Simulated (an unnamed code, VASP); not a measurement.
# Cross-check of AlAs between VASP and the unnamed code

Aim: how closely do two programs agree when they are given the same cell, functional and k mesh?

Calculated with the unnamed code; plane waves, with VASP 6.6.1 beside it; relaxation of cell and atoms at LDA and band structure at HSE06.

## Step 1: Set-up

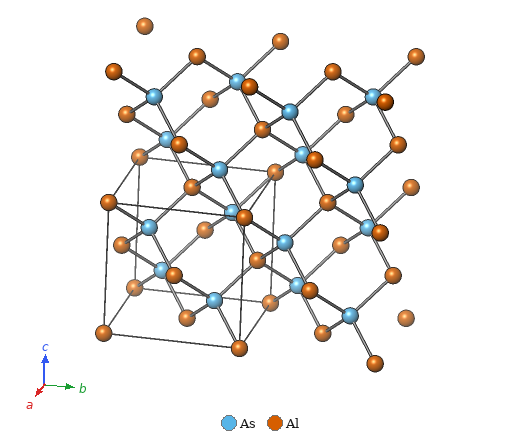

Start, viewed slightly off an axis; arsenic blue, aluminium orange. 1×2×2 cells are drawn. This picture shows the conventional cell, with its axes. Bonds to atoms that aren't drawn are left out. Some periodic images of atoms are drawn too.

## Step 2: unnamed code: relaxation of cell and atoms, LDA

The unnamed code runs on its default PAW (the set named soft_2) files.

The relaxed volume is the usual yardstick between codes: its relative difference is about their pressure difference at one cell divided by the bulk modulus.

File input.yaml:

```yaml
crystal:
  lattice:
    - [0.0, 2.8304, 2.8304]
    - [2.8304, 0.0, 2.8304]
    - [2.8304, 2.8304, 0.0]
  atoms:
    - { symbol: As, position: [0.75, 0.75, 0.75] }
    - { symbol: Al, position: [0.0, 0.0, 0.0] }
hamiltonian:
  xc: lda
  pseudopotentials: { kind: paw }
kpoints:
  mp_grid: { grid: [6, 6, 6] }
scf:
  occupations: { method: gaussian, width: 0.03 }
relax:
  f_tol: 0.01
  max_steps: 60
  cell: { stress_tol: 0.05 }
output:
  forces: true
  stress: true
```

Started as:

```bash
> dft run input.yaml --threads 4 --pin off --max-ram 9216MiB --backend cpu --events-out ev --progress --plain --runs-dir out
```

Numbers of over 12 decimals in the logs are rounded to 6 here.

The program printed:

```text
Engine: dft, aarch64-unknown-linux-gnu
Pseudopotentials: kind: paw
Pseudopotential: As, paw, valence charge 15, recommended cutoff 420 eV (normal), As.paw
Pseudopotential: Al, paw, valence charge 3, recommended cutoff 420 eV (normal), Al.paw
Functional definition: SPW92
  exchange = slater_x
  correlation = pw_c
Crystal: 2 atoms, lattice volume = 45.350 Å³
Basis set: ecut = 420 eV, 893 PW (Γ)
Bands: 13, of which v1, the nominal top of the filled ones, is band 9 counted from 1 (8 counted from 0)
Symmetry: 24 space group operations
Space group: F-43m (ITA 216), of the structure as read, at distance tolerance 3.6e-5 Å
k-points: 16 of 216 (time reversal used)
Non-local potential: As, projectors of the file, l = 0: 2, l = 1: 2, l = 2: 3, l = 3: 1
Non-local potential: Al, projectors of the file, l = 0: 2, l = 1: 2, l = 2: 1
PAW form: soft (Blöchl's): semilocal exchange-correlation on the pseudo side does not see the compensation charge
PAW frozen core: As, regenerated for the run's functional, and the local potential with it (the file was generated under x = pbe(κ = 0.804, μ = 0.219515), c = pbe(β = 0.066725))
PAW frozen core: Al, regenerated for the run's functional, and the local potential with it (the file was generated under x = pbe(κ = 0.804, μ = 0.219515), c = pbe(β = 0.066725))
PAW one-centre angular grid: As, 590 points (default); XC on 64 Gauss nodes
PAW one-centre angular grid: Al, 110 points (default); XC on 64 Gauss nodes
Initial density: superposition of atomic densities (neutral atoms: chi_scale 0, normalization atom), corrected by the library's trained network
Initial wavefunctions: pseudopotential atomic-orbital guess
Functional: x = slater, c = lda
SCF iter   1: F=—  HF=-5287.476677 eV  |F-HF|=—  |Δ(HF+E_count)|=         —  Δρ=3.91e-3  dr2=3.56e-3  ethr=1.77e-3  ⟨swp⟩=5.8  Hψ=1268  notcnv=0
preconditioner: auto → none  [insulator: Δε(μ)=1.341 eV  Ē_g=9.854 eV  σ=0.030 eV  W_gap=1.00  n_scr=14 (ndim 8)  ℏωp=15.6 eV  f_vac=0.006  D(μ)=0.00/eV (n_scr^D=0)  ε∞_Penn≈3.5]
SCF iter   2: F=—  HF=-5287.475766 eV  |F-HF|=—  |Δ(HF+E_count)|=   9.11e-4  Δρ=1.93e-3  dr2=7.86e-4  ethr=1.98e-5  ⟨swp⟩=1.7  Hψ=364  notcnv=0
SCF iter   3: F=—  HF=-5287.475659 eV  |F-HF|=—  |Δ(HF+E_count)|=   1.07e-4  Δρ=1.37e-4  dr2=8.37e-6  ethr=4.37e-6  ⟨swp⟩=1.3  Hψ=233  notcnv=0
SCF iter   4: F=—  HF=-5287.475657 eV  |F-HF|=—  |Δ(HF+E_count)|=   2.52e-6  Δρ=1.37e-5  dr2=6.25e-8  ethr=4.65e-8  ⟨swp⟩=2.0  Hψ=349  notcnv=0
iter 5 did not close the SCF: its close was put off for the readings that it lacked (scf_convergence_deferred on its scf_iter line)
SCF iter   5: F=-5287.475656 eV  HF=-5287.475656 eV  |F-HF|=5.84e-8  |Δ(HF+E_count)|=   4.18e-7  Δρ=1.03e-5  dr2=2.86e-8  ethr=3.47e-10  ⟨swp⟩=2.0  Hψ=352  notcnv=0
SCF iter   6: F=-5287.475656 eV  HF=-5287.475656 eV  |F-HF|=5.08e-9  |Δ(HF+E_count)|=   2.41e-8  Δρ=3.04e-6  dr2=4.15e-9  ethr=1.59e-10  ⟨swp⟩=2.0  Hψ=701  notcnv=0
SCF 1 converged in 6 iterations: F = -5287.475656 eV  dr2 = 4.15e-9
  greatest PAW one-centre occupation: 0.999 electrons in one spin orbital (limit 2), on the As atom at site 0 (counted from 0), in its partial waves of l = 2
relax step   1: F+E_penalty+E_count = -5287.47565631 eV  Δ(F+E_penalty+E_count) = +0.000e0 eV  max|allowed force component| = 1.284e-16 eV/Å  Δτ_max = 0.0000 Å  P = -1.217 GPa  Ω = 45.350 Å³  (6 SCF iters, dr2 threshold 1.00e-7 eV, accepted)
[...]
relax step   2: F+E_penalty+E_count = -5287.47861732 eV  Δ(F+E_penalty+E_count) = -2.961e-3 eV  max|allowed force component| = 4.322e-17 eV/Å  Δτ_max = 0.0000 Å  P = -0.159 GPa  Ω = 44.697 Å³  energy of the carried Pulay correction = +1.338e-4 eV  (4 SCF iters, dr2 threshold 2.00e-7 eV, accepted)
[...]
relax step   3: F+E_penalty+E_count = -5287.47868369 eV  Δ(F+E_penalty+E_count) = -6.637e-5 eV  max|allowed force component| = 4.283e-17 eV/Å  Δτ_max = 0.0000 Å  P = +0.004 GPa  Ω = 44.601 Å³  energy of the carried Pulay correction = +1.537e-4 eV  (4 SCF iters, dr2 threshold 6.29e-8 eV, accepted)
[...]
relax step   4: F+E_penalty+E_count = -5287.47852491 eV  Δ(F+E_penalty+E_count) = +1.588e-4 eV  max|allowed force component| = 2.862e-17 eV/Å  Δτ_max = 0.0000 Å  P = +0.000 GPa  Ω = 44.601 Å³  stress off target by 2.72e-4 GPa  SCF on the basis re-selected at this cell (its energy is not comparable with the rows above)  (5 SCF iters)
basis re-selected at this cell: Δ(F+E_penalty+E_count) = +1.588e-4 eV, ΔP = -0.004 GPa vs the last step (what re-selecting the basis moved, of the pressure what is left beyond the Pulay correction that the steps carried, after the strain that the cell walked since its last selection, with what the two solves' SCF thresholds leave and, on support functions, any second-order correction that the steps lacked; it is no m [...]
SCF converged after 5 iterations
Free energy (F): -5287.478525 eV
Harris-Foulkes:  -5287.478525 eV  (|F-HF|=9.09e-13)
Internal energy: -5287.478525 eV  (E = F + TS)
E sigma→0 (E₀):  -5287.478525 eV
Fermi energy:    6.968765 eV
--- Per-component energies (eV) ---
  E_band       = -269.340289
  E_kinetic    = 127.858931
  E_local      = -2109.774084  (includes V_loc(G=0)·N_el)
  E_nonlocal   = -654.080889
  E_hartree    = 1126.950570
  E_xc         = -118.632949
  E_vxc        = -109.357203  (∫ρ·V_xc dr)
  E_paw        = -2197.493385  (= ΣΔE_a)
  E_vpaw       = 222.111811  (= ΣTr[D̂ρ^β])
  E_aug_tail   = 0.000003  (compensation charges beyond the density's cutoff)
  E_ewald      = -1464.437670
  E_core_change = 2.130947  (= ΣΔE_core)
  E_smearing   = -0.000000  (= −TS)
  E_closure    = 0.000000  (closes the sum)
  Σ components = -5287.478525   (vs F -5287.478525, Δ=0.00e0)
--- Forces (eV/Å), atoms counted from 1 ---
  atom   1  As     0.00000000     0.00000000    -0.00000000
  atom   2  Al    -0.00000000    -0.00000000     0.00000000
  max |Σ_I F_I| component: 5.38e-17 eV/Å
--- Stress (GPa, compression-positive) ---
        0.000272       0.000000       0.000000
        0.000000       0.000272       0.000000
        0.000000       0.000000       0.000272
  P = ⅓ Tr σ = 0.0003 GPa (0.003 kbar)
--- Relaxed structure (3 steps of the walk, 3 accepted, 1 SCFs on fresh bases) ---
  F+E_penalty+E_count = -5287.47852491 eV   max|allowed force component| = 2.862e-17 eV/Å   (the final SCF, on the basis selected at the relaxed cell)
  cell:  # Å, volume = 44.6011 Å³
    - [0, 2.814742, 2.814742]
    - [2.814742, 0, 2.814742]
    - [2.814742, 2.814742, 0]
  atoms:
    - { symbol: As, position: [0.750000, 0.750000, 0.750000] }
    - { symbol: Al, position: [0, 0, 0] }
```

Elapsed: 1.3 s, on 4 threads of Arm Neoverse V1, shared host; peak memory 0.3 GiB.

## Step 3: VASP: relaxation of cell and atoms, LDA

The same cell, functional (in two slightly different forms), mesh and smearing now go to VASP, with its own data sets and cutoff.

Lines of VASP's logs that name or quote its potential files are left out.

File INCAR:

```
SYSTEM = AlAs
PREC = Accurate
ENCUT = 450
EDIFF = 1E-06
NELM = 100
ISMEAR = 0
SIGMA = 0.03
LREAL = .FALSE.
ALGO = Normal
GGA = CA
NBANDS = 10
LORBIT = 11
LWAVE = .FALSE.
LCHARG = .FALSE.
KPAR = 4
IBRION = 2
NSW = 50
ISIF = 3
EDIFFG = -0.004
```

File POSCAR:

```
AlAs
1.0
    0.0000000000      2.8304000000      2.8304000000
    2.8304000000      0.0000000000      2.8304000000
    2.8304000000      2.8304000000      0.0000000000
As Al
1 1
Direct
    0.7500000000      0.7500000000      0.7500000000
    0.0000000000      0.0000000000      0.0000000000
```

File KPOINTS:

```
Automatic mesh
0
Gamma
6 6 6
0 0 0
```

PAW data sets: As and Al (LDA family, release 64).

Started as:

```bash
> mpirun -np 4 vasp_std
```

The program printed:

```text
[banner, memory and clock lines left out]
running    4 mpi-ranks, on    1 nodes
 distrk:  each k-point on    1 cores,    4 groups
 distr:  one band on    1 cores,    1 groups

 POSCAR found type information on POSCAR AsAl
 POSCAR found :  2 types and       2 ions
 LDA part: xc-table for (Slater(with rela. corr.)+CA(PZ))
 , standard interpolation
 POSCAR, INCAR and KPOINTS ok, starting setup
 FFT: planning ... GRIDC
 FFT: planning ... GRID_SOFT
 FFT: planning ... GRID
 WAVECAR not read
 entering main loop
       N       E                     dE             d eps       ncg     rms          rms(c)
DAV:   1     0.117057178820E+02    0.11706E+02   -0.27157E+03   320   0.528E+02
DAV:   2    -0.994784042775E+01   -0.21654E+02   -0.20810E+02   436   0.842E+01
DAV:   3    -0.108153422544E+02   -0.86750E+00   -0.86516E+00   388   0.177E+01
DAV:   4    -0.108211770049E+02   -0.58348E-02   -0.58343E-02   406   0.172E+00
DAV:   5    -0.108212382957E+02   -0.61291E-04   -0.61290E-04   384   0.166E-01    0.337E+00
DAV:   6    -0.105620959203E+02    0.25914E+00   -0.43329E-01   348   0.254E+00    0.190E+00
DAV:   7    -0.105048515570E+02    0.57244E-01   -0.19218E-01   366   0.179E+00    0.665E-01
DAV:   8    -0.105012113630E+02    0.36402E-02   -0.13767E-02   354   0.574E-01    0.935E-02
DAV:   9    -0.105011719268E+02    0.39436E-04   -0.75226E-04   364   0.149E-01    0.433E-02
DAV:  10    -0.105011853943E+02   -0.13467E-04   -0.34662E-05   358   0.326E-02    0.104E-02
DAV:  11    -0.105011866068E+02   -0.12125E-05   -0.25499E-06   370   0.919E-03    0.579E-03
DAV:  12    -0.105011862777E+02    0.32905E-06   -0.14638E-06   206   0.501E-03
   1 F= -.10501186E+02 E0= -.10501186E+02  d E =-.105012E+02
 curvature:   0.00 expect dE= 0.000E+00 dE for cont linesearch  0.000E+00
 trial: gam= 0.00000 g(F)=  0.473E-48 g(S)=  0.467E-02 ort = 0.000E+00 (trialstep = 0.100E+01)
 search vector abs. value=  0.467E-02
 bond charge predicted
       N       E                     dE             d eps       ncg     rms          rms(c)
DAV:   1    -0.105066684231E+02   -0.54818E-02   -0.10241E-01   338   0.150E+00    0.315E-01
DAV:   2    -0.105032186889E+02    0.34497E-02   -0.66877E-03   354   0.391E-01    0.152E-01
DAV:   3    -0.105023675938E+02    0.85110E-03   -0.30029E-03   342   0.234E-01    0.588E-02
DAV:   4    -0.105023162738E+02    0.51320E-04   -0.11481E-04   354   0.569E-02    0.352E-02
DAV:   5    -0.105023035721E+02    0.12702E-04   -0.16958E-05   348   0.201E-02    0.171E-02
DAV:   6    -0.105023034740E+02    0.98058E-07   -0.39195E-07   178   0.439E-03
   2 F= -.10502303E+02 E0= -.10502303E+02  d E =-.111720E-02
 trial-energy change:   -0.001117  1 .order   -0.001076   -0.004675    0.002523
 step:   0.6572(harm=  0.6495)  dis= 0.00000  next Energy=   -10.502734 (dE=-0.155E-02)
 bond charge predicted
       N       E                     dE             d eps       ncg     rms          rms(c)
DAV:   1    -0.105032437734E+02   -0.94020E-03   -0.11888E-02   338   0.507E-01    0.107E-01
DAV:   2    -0.105028383704E+02    0.40540E-03   -0.79736E-04   356   0.135E-01    0.516E-02
DAV:   3    -0.105027390581E+02    0.99312E-04   -0.34951E-04   342   0.798E-02    0.192E-02
DAV:   4    -0.105027328524E+02    0.62057E-05   -0.13605E-05   340   0.195E-02    0.115E-02
DAV:   5    -0.105027314115E+02    0.14409E-05   -0.19609E-06   318   0.684E-03    0.572E-03
DAV:   6    -0.105027314025E+02    0.89840E-08   -0.49090E-08   166   0.155E-03
   3 F= -.10502731E+02 E0= -.10502731E+02  d E =-.154512E-02
 curvature:  -0.32 expect dE=-0.117E-07 dE for cont linesearch -0.117E-07
 trial: gam=-0.00277 g(F)=  0.271E-47 g(S)=  0.362E-07 ort = 0.130E-04 (trialstep = 0.931E+00)
 search vector abs. value=  0.100E-09
 reached required accuracy - stopping structural energy minimisation
```

OUTCAR, selected parts (step 3):

```text
ion  position               nearest neighbor table
   1  0.750  0.750  0.750-   2 2.45   2 2.45   2 2.45   2 2.45
   2  0.000  0.000  0.000-   1 2.45   1 2.45   1 2.45   1 2.45

  LATTYP: Found a face centered cubic cell.
 ALAT       =     5.6608000000

 Subroutine GETGRP returns: Found 24 space group operations
 (whereof 24 operations were pure point group operations)

The static configuration has the point symmetry T_d .

 Found     16 irreducible k-points:

   k-points           NKPTS =     16   k-points in BZ     NKDIM =     16   number of bands    NBANDS=     10

   dimension x,y,z NGX =    28 NGY =   28 NGZ =   28
   dimension x,y,z NGXF=    56 NGYF=   56 NGZF=   56

   ENCUT  =  450.0 eV  33.07 Ry    5.75 a.u.   6.92  6.92  6.92*2*pi/ulx,y,z

   NELECT =       8.0000    total number of electrons

 k-points in reciprocal lattice and weights: Automatic mesh
   0.00000000  0.00000000  0.00000000       0.005
   0.16666667  0.00000000  0.00000000       0.037
   0.33333333  0.00000000  0.00000000       0.037
   0.50000000  0.00000000  0.00000000       0.019
   0.16666667  0.16666667  0.00000000       0.028
   0.33333333  0.16666667  0.00000000       0.111
   0.50000000  0.16666667  0.00000000       0.111
  -0.33333333  0.16666667  0.00000000       0.111
  -0.16666667  0.16666667  0.00000000       0.056
[...]
-0.33333333  0.33333333  0.16666667       0.111
  -0.33333333  0.50000000  0.16666667       0.056

 average (electrostatic) potential at core
       1 -52.8825       2 -74.2597

 E-fermi :   4.0476

 k-point     1 :       0.0000    0.0000    0.0000
  band No.  band energies     occupation
      1      -8.0700      2.00000
      2       3.8928      2.00000
      3       3.8928      2.00000
      4       3.8928      2.00000
      5       5.8698      0.00000
      6       8.1545      0.00000
      7       8.1545      0.00000
      8       8.1545      0.00000
      9      12.5822      0.00000
    ...

 k-point     2 :       0.1667    0.0000    0.0000
  band No.  band energies     occupation
      1      -7.7980      2.00000
      2       1.7572      2.00000
      3       3.6260      2.00000
      4       3.6260      2.00000
      5       6.6563      0.00000
      6       8.5935      0.00000
      7       8.5935      0.00000
      8       9.0435      0.00000
      9      12.1211      0.00000
    ...

 k-point     3 :       0.3333    0.0000    0.0000
  band No.  band energies     occupation
      1      -7.1081      2.00000
      2      -0.6665      2.00000
      3       3.2216      2.00000
      4       3.2216      2.00000
      5       6.1873      0.00000
      6       8.7215      0.00000
      7       8.7215      0.00000
      8      11.3045      0.00000
      9      12.9333      0.00000
    ...

  Total       -0.0007068     -0.0007068     -0.0007068      0.0000000      0.0000000     -0.0000000
  in kB       -0.0252767     -0.0252767     -0.0252767      0.0000000      0.0000000     -0.0000000
  external PRESSURE =      -0.0252767 kB  Pullay stress =       0.0000000 kB

  energy-cutoff  :      450.00
  volume of cell :       44.80
      direct lattice vectors                 reciprocal lattice vectors
     0.000000000  2.818995253  2.818995253    -0.177368160  0.177368160  0.177368160
     2.818995253  0.000000000  2.818995253     0.177368160 -0.177368160  0.177368160
     2.818995253  2.818995253 -0.000000000     0.177368160  0.177368160 -0.177368160

 POSITION                                       TOTAL-FORCE (eV/Angst)
 -----------------------------------------------------------------------------------
      4.22849      4.22849      4.22849        -0.000000     -0.000000     -0.000000
      0.00000      0.00000      0.00000         0.000000      0.000000      0.000000
 -----------------------------------------------------------------------------------
    total drift:                               -0.000000     -0.000000     -0.000000

  FREE ENERGIE OF THE ION-ELECTRON SYSTEM (eV)
  ---------------------------------------------------
  free  energy   TOTEN  =       -10.5027314025 eV

  energy  without entropy=      -10.5027314025  energy(sigma->0) =      -10.50273140

 reached required accuracy - stopping structural energy minimisation

 total charge
# of ion       s       p       d       tot
------------------------------------------
    1        1.200   1.702   0.025   2.927
    2        0.411   0.380   0.000   0.790
--------------------------------------------------
tot          1.611   2.082   0.025   3.717

[... 3 further parts left out ...]
```

CONTCAR:

```
AlAs
   1.00000000000000
     0.0000000000000000    2.8189952534519866    2.8189952534519866
     2.8189952534519866    0.0000000000000000    2.8189952534519866
     2.8189952534519866    2.8189952534519866   -0.0000000000000000
  As              Al
     1     1
Direct
     0.7500000000000000    0.7500000000000000    0.7500000000000000
     0.0000000000000000    0.0000000000000000    0.0000000000000000
```

## Step 4: Side by side

Known differences besides the PAW data sets themselves: the two LDA forms differ slightly; both relaxations stop at a tolerance, which leaves soft axes loose, and VASP keeps its plane-wave basis; the data sets hold 18 valence electrons in the unnamed code (default PAW (the set named soft_2) files) and 8 in VASP; the cutoff is 420 eV in the unnamed code and 450 eV in VASP; the unnamed code makes its cores anew for this functional, VASP keeps those of its LDA data sets; the unnamed code adds a Pulay correction to the stress that steers its cell, VASP none. Total energies have different zeros and are not compared.

Compared:

| quantity | unnamed code | VASP | difference |
| --- | --- | --- | --- |
| volume (Å³) | 44.60 | 44.80 | -0.45 % |
| edge a after relaxation, in the typed setting (Å) | 3.981 | 3.987 | -0.15 % |

The walks stopped with 0.00 GPa left in the unnamed code and 0.00 GPa in VASP; each walk ends within a tolerance, so the volume difference is uncertain by about these residues over the bulk modulus, most in soft cells.

[end of part 1 of 2]

[Lines on the potential files, build, host, timing and source positions are cut from VASP's logs without a mark.]

[Logs are printed without paths, hosts, clocks, repeated set-up lines and the standing remarks that a program may print on its own settings, such as how far it seeks lower states.]

[Hosts, paths, dates, database ids (printed as entryN), source tags and the programs' standing remarks are cut or masked in the printed files.]
